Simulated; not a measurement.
**Single-point calculation, with input and output: CH$_{5}$Ga**

The run: single-point calculation of CH$_{5}$Ga. Method and program: RHF-CCSD(T), frozen core/def2-TZVPP.

The geometry comes from this level: PBE0-D4/def2-TZVP.

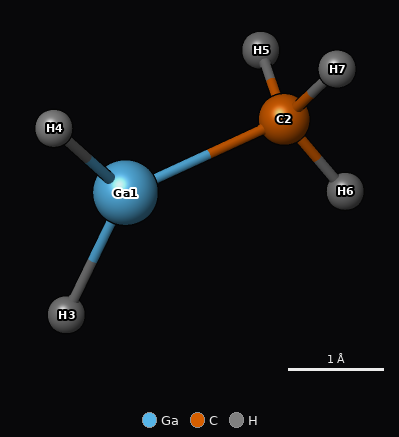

**Figure 1.** The structure as given in the input (ball-and-stick view, seen at a tilt; atoms are numbered from 1 in the order of the input). Sticks mark near contacts. Bond lengths as drawn: C–Ga 1.97 Å, C–H 1.09 to 1.10 Å and Ga–H 1.57 Å.

## The input
```yaml
crystal:
  periodic: [false, false, false]
  atoms:
    - {symbol: Ga, position_ang: [-0.806481, 0.028931, -0.927982]}
    - {symbol: C, position_ang: [0.608821, 1.264280, -0.347966]}
    - {symbol: H, position_ang: [-0.497538, -1.110630, -1.969147]}
    - {symbol: H, position_ang: [-2.275027, 0.180774, -0.381723]}
    - {symbol: H, position_ang: [0.623566, 2.123563, -1.027563]}
    - {symbol: H, position_ang: [1.596192, 0.801531, -0.387664]}
    - {symbol: H, position_ang: [0.428640, 1.648250, 0.657392]}
basis:
  gaussian: {orbitals: def2-TZVPP}
correlation: {method: ccsd_t}
```

Hardware: 8 threads of Intel Xeon, 31 GiB of memory available, shared host.

Launched with:
```bash
dft run in.yaml --threads 8 --pin off --events-out ev --progress --plain --max-ram 19148MiB
```

## Log
```
Functional definition: HF
  name "HF"
  cite "Fock, Z. Phys. 61, 126 (1930) doi:10.1007/BF01340294"
  parent pbe
  exchange = exact_x
  correlation = 0
878 factors; integrals over basis functions are off by at most 1.1e-3 eV
mean field evaluation 1: about -53441.8212 eV, gradient 2.7e1 eV
mean field evaluation 2: about -53441.8620 eV, gradient 2.7e1 eV
mean field evaluation 4: about -53443.7609 eV, gradient 2.8e0 eV
mean field evaluation 8: about -53443.7860 eV, gradient 1.4e-4 eV
mean field evaluation 16: about -53443.7829 eV, gradient 1.3e0 eV
mean field -53443.78600462 eV, -1964.0229101706 hartree, gradient 5.8e-6 eV, S^2 0.000000; 0 other end points of the search recorded, 0 dependent functions left out
10 core orbitals not correlated: weight in the atoms' cores, before any rotation towards them, 1.000 or more for the frozen orbitals, at most 0.000 for the correlated occupied ones
reference -53443.78600462 eV, -1964.0229101706 hartree; 11, 11 occupied and 128, 128 virtual orbitals, 878 factors
second order -11.46215433 eV of doubles, -0.00000000 eV of singles
cycle   1  -11.56610580 eV  change   -1.0e-1 eV  update   8.8e-2
cycle   2  -11.98333078 eV  change   -4.2e-1 eV  update   2.7e-2
cycle   3  -12.04783679 eV  change   -6.5e-2 eV  update   1.2e-2
cycle   4  -12.04441922 eV  change    3.4e-3 eV  update   2.6e-3
cycle   5  -12.04414700 eV  change    2.7e-4 eV  update   8.8e-4
cycle   6  -12.04404174 eV  change    1.1e-4 eV  update   2.1e-4
cycle   7  -12.04399590 eV  change    4.6e-5 eV  update   6.4e-5
cycle   8  -12.04400284 eV  change   -6.9e-6 eV  update   1.9e-5
```

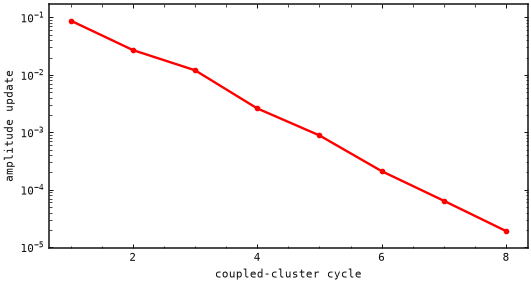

**Figure 2.** Convergence of the coupled-cluster equations: amplitude update against the coupled-cluster cycle. The residual falls at every step.

```
perturbative correction -0.43529071 eV, -0.0159966386 hartree
Total energy: -53456.26529817 eV, -1964.4815157499 hartree
```

## Summary

- outcome: converged
- total energy: −53456.2653 eV
- mean-field energy: −53443.7860 eV
- CCSD correlation: −12.0440 eV
- (T) correction: −0.4353 eV
- T1 diagnostic: 0.012
- SCF solution under orbital rotations: stable
- wall time: 1.6 s (CPU time 11 s)
- peak memory: 0.99 GiB
